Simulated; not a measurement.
# CH₆AuNS: one molecule under many settings, part 2 of 2

Gaussian basis; the settings change from run to run. The steps go on from the part before.

## (7) PBE-QIDH/def2-mTZVP

Options: multiplicity 3, the search for lower states set to light.

File in.yaml:

```yaml
crystal:
  periodic: [false, false, false]
  atoms:
    - {symbol: C, position_ang: [0.035340, 1.955119, -1.587956]}
    - {symbol: S, position_ang: [1.431334, 1.271202, -0.648134]}
    - {symbol: Au, position_ang: [0.544683, -0.443165, 0.504082]}
    - {symbol: N, position_ang: [-0.213861, -2.086666, 1.633761]}
    - {symbol: H, position_ang: [-0.382150, 1.227614, -2.283757]}
    - {symbol: H, position_ang: [-0.752739, 2.326827, -0.933383]}
    - {symbol: H, position_ang: [0.430615, 2.794825, -2.163006]}
    - {symbol: H, position_ang: [-0.939873, -1.787492, 2.275330]}
    - {symbol: H, position_ang: [-0.601501, -2.801207, 1.027647]}
    - {symbol: H, position_ang: [0.531053, -2.508154, 2.178217]}
basis:
  gaussian: {orbitals: def2-mTZVP}
magnetization: {spin_polarized: true, initial_magnetization: 2}
hamiltonian: {xc: {name: PBE-QIDH}}
scf: {lower_state_search: light}
```

Launch:

```
$ dft run in.yaml --threads 4 --pin off --events-out ev --progress --plain --max-ram 10444MiB
```

Log (excerpt; [...] marks lines left out):

```text
Functional definition: PBE-QIDH
  name "PBE-QIDH"
  cite "Brémond, Sancho-García, Pérez-Jiménez & Adamo, J. Chem. Phys. 141, 031101 (2014) doi:10.1063/1.4890314"
  cite "Perdew, Burke & Ernzerhof, Phys. Rev. Lett. 77, 3865 (1996) doi:10.1103/PhysRevLett.77.3865"
[...]
1169 factors; integrals over basis functions are off by at most 1.0e-3 eV
[...]
mean field -17127.13970536 eV, -629.4107749797 hartree, gradient 7.1e-6 eV, S^2 2.018003; 6 other end points of the search recorded, 0 dependent functions left out
7 core orbitals not correlated: weight in the atoms' cores, before any rotation towards them, 1.000 or more for the frozen orbitals, at most 0.000 for the correlated occupied ones
reference -17127.13972238 eV, -629.4107756052 hartree; 21, 19 occupied and 86, 88 virtual orbitals, 1169 factors
second order -20.24969877 eV of doubles, -0.00000000 eV of singles
Total energy: -17133.88962197 eV, -629.6588298398 hartree
```

It took 8 s on 4 threads of Arm Neoverse V1, shared host; peak memory 0.38 GiB.

⟨S²⟩ 2.018.

## (8) HSE06/def2-mTZVP

Options: unrestricted orbitals, atoms shaken by 0.08 Å, D4 dispersion.

File in.yaml:

```yaml
crystal:
  periodic: [false, false, false]
  atoms:
    - {symbol: C, position_ang: [0.106485, 1.843080, -1.521080]}
    - {symbol: S, position_ang: [1.453680, 1.163370, -0.658664]}
    - {symbol: Au, position_ang: [0.664597, -0.569087, 0.543366]}
    - {symbol: N, position_ang: [-0.163622, -2.056917, 1.613371]}
    - {symbol: H, position_ang: [-0.411463, 1.288423, -2.253092]}
    - {symbol: H, position_ang: [-0.805347, 2.226497, -0.918976]}
    - {symbol: H, position_ang: [0.432080, 2.773782, -2.168715]}
    - {symbol: H, position_ang: [-1.031802, -1.869366, 2.195073]}
    - {symbol: H, position_ang: [-0.727169, -2.837587, 0.989879]}
    - {symbol: H, position_ang: [0.558852, -2.468445, 2.259135]}
basis:
  gaussian: {orbitals: def2-mTZVP}
magnetization: {spin_polarized: true, initial_magnetization: 0}
hamiltonian: {xc: {name: HSE06}, dispersion: d4}
output: {forces: true}
```

Launched as before.

Log (excerpt; [...] marks lines left out):

```text
Functional definition: HSE06
  name "HSE06"
  cite "Heyd, Scuseria & Ernzerhof, J. Chem. Phys. 118, 8207 (2003) doi:10.1063/1.1564060"
  cite "Krukau, Vydrov, Izmaylov & Scuseria, J. Chem. Phys. 125, 224106 (2006) doi:10.1063/1.2404663"
  cite "Heyd & Scuseria, J. Chem. Phys. 120, 7274 (2004) doi:10.1063/1.1668634"
  cite "Ernzerhof & Perdew, J. Chem. Phys. 109, 3313 (1998) doi:10.1063/1.476928"
  cite "Perdew, Burke & Ernzerhof, Phys. Rev. Lett. 77, 3865 (1996) doi:10.1103/PhysRevLett.77.3865"
  parent pbe
[...]
  # The whole range is PBE's own exchange, as in plane waves. The composition of these papers is wPBEh.
[...]
1169 factors; integrals over basis functions are off by at most 1.0e-3 eV
124 factors; integrals over basis functions are off by at most 5.8e-7 eV
[...]
Atom 0 at     0.106485     1.843080    -1.521080 Å, force    -2.530068     3.910580    -0.814719 eV/Å
Atom 1 at     1.453680     1.163370    -0.658664 Å, force     1.668248    -0.250103     0.464780 eV/Å
Atom 2 at     0.664597    -0.569087     0.543366 Å, force    -0.215066     1.054671    -0.769155 eV/Å
Atom 3 at    -0.163622    -2.056917     1.613371 Å, force    -3.626823    -3.666762     0.466823 eV/Å
Atom 4 at    -0.411463     1.288423    -2.253092 Å, force    -0.123074    -1.557952    -0.984989 eV/Å
Atom 5 at    -0.805347     2.226497    -0.918976 Å, force     1.656208    -0.323883    -0.289864 eV/Å
Atom 6 at     0.432080     2.773782    -2.168715 Å, force    -0.195176    -1.549746     1.512965 eV/Å
Atom 7 at    -1.031802    -1.869366     2.195073 Å, force     1.746905     0.630356    -0.241704 eV/Å
Atom 8 at    -0.727169    -2.837587     0.989879 Å, force     2.857791     1.853793     1.621494 eV/Å
Atom 9 at     0.558852    -2.468445     2.259135 Å, force    -1.238945    -0.100954    -0.965631 eV/Å
Dipole moment:    -0.878693    -1.235991     0.796432 e Å
```

It took 3.2 s on 4 threads of Arm Neoverse V1, shared host; peak memory 0.37 GiB.

Largest force 5.179 eV/Å, dipole 8.23 D, ⟨S²⟩ 0.000.

## (9) r2SCAN50/def2-TZVP

Options: a point charge of 0.50 e beside it, D4 dispersion.

File in.yaml:

```yaml
crystal:
  periodic: [false, false, false]
  atoms:
    - {symbol: C, position_ang: [0.035340, 1.955119, -1.587956]}
    - {symbol: S, position_ang: [1.431334, 1.271202, -0.648134]}
    - {symbol: Au, position_ang: [0.544683, -0.443165, 0.504082]}
    - {symbol: N, position_ang: [-0.213861, -2.086666, 1.633761]}
    - {symbol: H, position_ang: [-0.382150, 1.227614, -2.283757]}
    - {symbol: H, position_ang: [-0.752739, 2.326827, -0.933383]}
    - {symbol: H, position_ang: [0.430615, 2.794825, -2.163006]}
    - {symbol: H, position_ang: [-0.939873, -1.787492, 2.275330]}
    - {symbol: H, position_ang: [-0.601501, -2.801207, 1.027647]}
    - {symbol: H, position_ang: [0.531053, -2.508154, 2.178217]}
basis:
  gaussian: {orbitals: def2-TZVP, point_charges: [{charge: 0.50, position_ang: [6.102, -0.969, -0.881]}]}
hamiltonian: {xc: {name: r2SCAN50}, dispersion: d4}
```

Same command.

Log (excerpt; [...] marks lines left out):

```text
Functional definition: r2SCAN50
  name "r2SCAN50"
  cite "Bursch, Neugebauer, Ehlert & Grimme, J. Chem. Phys. 156, 134105 (2022) doi:10.1063/5.0086040"
  cite "Furness, Kaplan, Ning, Perdew & Sun, J. Phys. Chem. Lett. 11, 8208 (2020) doi:10.1021/acs.jpclett.0c02405"
  cite "Furness, Kaplan, Ning, Perdew & Sun, J. Phys. Chem. Lett. 11, 9248 (2020) doi:10.1021/acs.jpclett.0c03077"
  parent r2scan
[...]
1428 factors; their error is unknown
[...]
mean field -17152.46343395 eV, -630.3414048403 hartree, gradient 1.2e-5 eV, S^2 0.000000; 0 other end points of the search recorded, 0 dependent functions left out
reference -17152.46344281 eV, -630.3414051660 hartree; 27, 27 occupied and 148, 148 virtual orbitals, 1428 factors
Total energy: -17152.52897023 eV, -630.3438132543 hartree
```

Wall time 3.3 s (4 threads of Arm Neoverse V1, shared host); peak memory 0.35 GiB.

## (10) wB97X/def2-TZVPD

Set apart from the defaults: multiplicity 3.

in.yaml: that of step 9 with these lines changed.

```diff
@@ -14,3 +14,5 @@
 basis:
-  gaussian: {orbitals: def2-TZVP, point_charges: [{charge: 0.50, position_ang: [6.102, -0.969, -0.881]}]}
-hamiltonian: {xc: {name: r2SCAN50}, dispersion: d4}
+  gaussian: {orbitals: def2-TZVPD}
+magnetization: {spin_polarized: true, initial_magnetization: 2}
+hamiltonian: {xc: {name: wB97X}}
+output: {forces: true}
```

Launched as before.

Log (excerpt; [...] marks lines left out):

```text
Functional definition: wB97X
  name "wB97X"
  cite "Chai & Head-Gordon, J. Chem. Phys. 128, 084106 (2008) doi:10.1063/1.2834918"
  cite "Becke, J. Chem. Phys. 107, 8554 (1997) doi:10.1063/1.475007"
[...]
  # The coefficients of nought are those of the uniform gas.
[...]
      + exact_x_lr(omega)
[...]
      + integral(e_c_pw_opposite_spin*poly(b97_u_opposite, 1, cos1, cos2, cos3, cos4))
1323 factors; their error is unknown
437 factors; integrals over basis functions are off by at most 3.7e-5 eV
[...]
mean field -17153.02911699 eV, -630.3621933088 hartree, gradient 1.8e-6 eV, S^2 2.012276; 6 other end points of the search recorded, 0 dependent functions left out
[...]
reference -17153.02910555 eV, -630.3621928881 hartree; 28, 26 occupied and 189, 191 virtual orbitals, 1323 factors
Total energy: -17153.02910555 eV, -630.3621928881 hartree
Atom 0 at     0.035340     1.955119    -1.587956 Å, force     0.637840     0.372292    -0.127977 eV/Å
Atom 1 at     1.431334     1.271202    -0.648134 Å, force     0.192731     1.090708    -0.834941 eV/Å
Atom 2 at     0.544683    -0.443165     0.504082 Å, force    -0.494603     0.496644    -0.539964 eV/Å
Atom 3 at    -0.213861    -2.086666     1.633761 Å, force    -0.000332    -0.929434     0.755806 eV/Å
Atom 4 at    -0.382150     1.227614    -2.283757 Å, force     0.023331    -0.246257     0.196468 eV/Å
Atom 5 at    -0.752739     2.326827    -0.933383 Å, force     0.020062    -0.236521     0.208401 eV/Å
Atom 6 at     0.430615     2.794825    -2.163006 Å, force    -0.080817    -0.061338     0.027749 eV/Å
Atom 7 at    -0.939873    -1.787492     2.275330 Å, force    -0.317505     0.107652     0.193564 eV/Å
Atom 8 at    -0.601501    -2.801207     1.027647 Å, force    -0.202398    -0.235752    -0.230191 eV/Å
Atom 9 at     0.531053    -2.508154     2.178217 Å, force     0.221691    -0.357994     0.351087 eV/Å
Dipole moment:     0.031252     0.189607    -0.145703 e Å
```

It took 64 s on 4 threads of Arm Neoverse V1, shared host; peak memory 1.4 GiB.

Largest force 1.387 eV/Å, dipole 1.16 D, ⟨S²⟩ 2.012.

## (11) All runs side by side

| level | charge | multiplicity | geometry | functions | energy (eV) | time |
| --- | --- | --- | --- | --- | --- | --- |
| PBE0/x2c-TZVPPall | 0 | 1 | relaxed | 285 | -530980.897 | 7.5 s |
| MP2/def2-SVPD | 0 | 3 | relaxed | 150 | -17108.367 | 69 s |
| revPBE/def2-TZVPD | 0 | 1 | shaken | 217 | -17157.017 | 13 s |
| B2PLYP/def2-TZVP | 0 | 1 | relaxed | 175 | -17145.760 | 3.7 s |
| B97M-V/def2-SVPD | -1 | 2 | relaxed | 150 | -17146.175 | 21 s |
| PBE-QIDH/def2-mTZVP | 0 | 3 | relaxed | 114 | -17133.890 | 8 s |
| HSE06/def2-mTZVP | 0 | 1 | shaken | 114 | -17148.005 | 3.2 s |
| r2SCAN50/def2-TZVP | 0 | 1 | relaxed, point charge | 175 | -17152.529 | 3.3 s |
| wB97X/def2-TZVPD | 0 | 3 | relaxed | 217 | -17153.029 | 64 s |

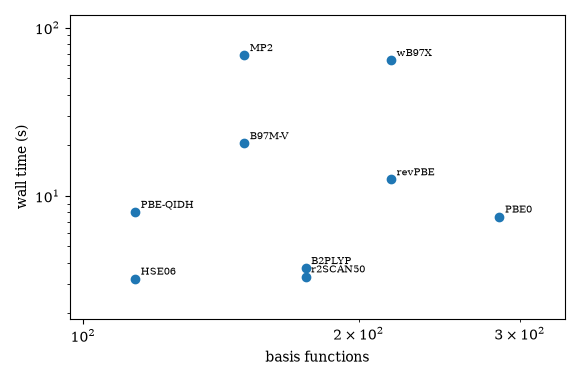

Wall time against the number of basis functions (shared host).

## (12) Results

What follows sums up all 2 parts.

| quantity | value |
| --- | --- |
| runs | 9 |
| quickest | HSE06/def2-mTZVP, 3.2 s |
| slowest | MP2/def2-SVPD, 69 s |
| spread of total energies, same state and geometry | 513835.1 eV |

MP2/def2-SVPD took 21 times as long as HSE06/def2-mTZVP. The jobs differ in tasks and options as well as level. The totals spread over 513835 eV; they can't be compared across methods or bases. Some of these runs are scalar-relativistic and others not, which shifts the totals of all-electron atoms past neon by eV; core potentials, where a basis has them, take the core out of the total altogether.
